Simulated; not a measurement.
# CH₉ClN₆: density of states, LDA, r²SCAN and PBEsol

CH₉ClN₆, hexagonal, space group P6₃/m (No. 176), with a = 7.775 Å and c = 6.858 Å. The same cell was run with LDA, r²SCAN and PBEsol. Each set counts from its own valence-band top. Curves are smoothed (Gaussian, σ = 0.1 eV).

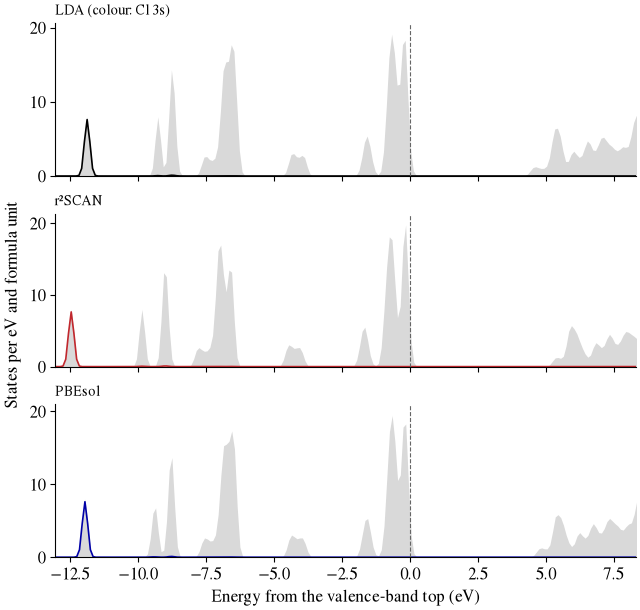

Means are taken over the group of filled bands that holds most of a shell.

```
 level  gap (eV)  mean energy of filled Cl 3s (eV)
   LDA      4.36                            −11.87
r²SCAN      5.19                            −12.45
PBEsol      4.60                            −11.95
```

r²SCAN gives the widest gap, 5.19 eV, and LDA the narrowest, 4.36 eV. Counted from the valence-band top, the filled Cl 3s states lie at −11.87 eV on average with LDA and at −12.45 eV with r²SCAN.

The structure is taken as given: this run doesn't tell whether it is the form that the compound takes at room conditions.

Unless a measurement is named, the values are calculated.

Measured cost of the runs behind these results (SCF, bands and DOS, H9CN6Cl, 34 atoms, k-mesh 3×3×4, dense mesh 6×6×6), all on 4 threads of AMD EPYC 7B13 (Zen 3), shared host:

| level | cutoff | wall time |
| --- | --- | --- |
| LDA | 420 eV | 44 s |
| r2SCAN | 500 eV | 67 s |
| PBEsol | 420 eV | 40 s |
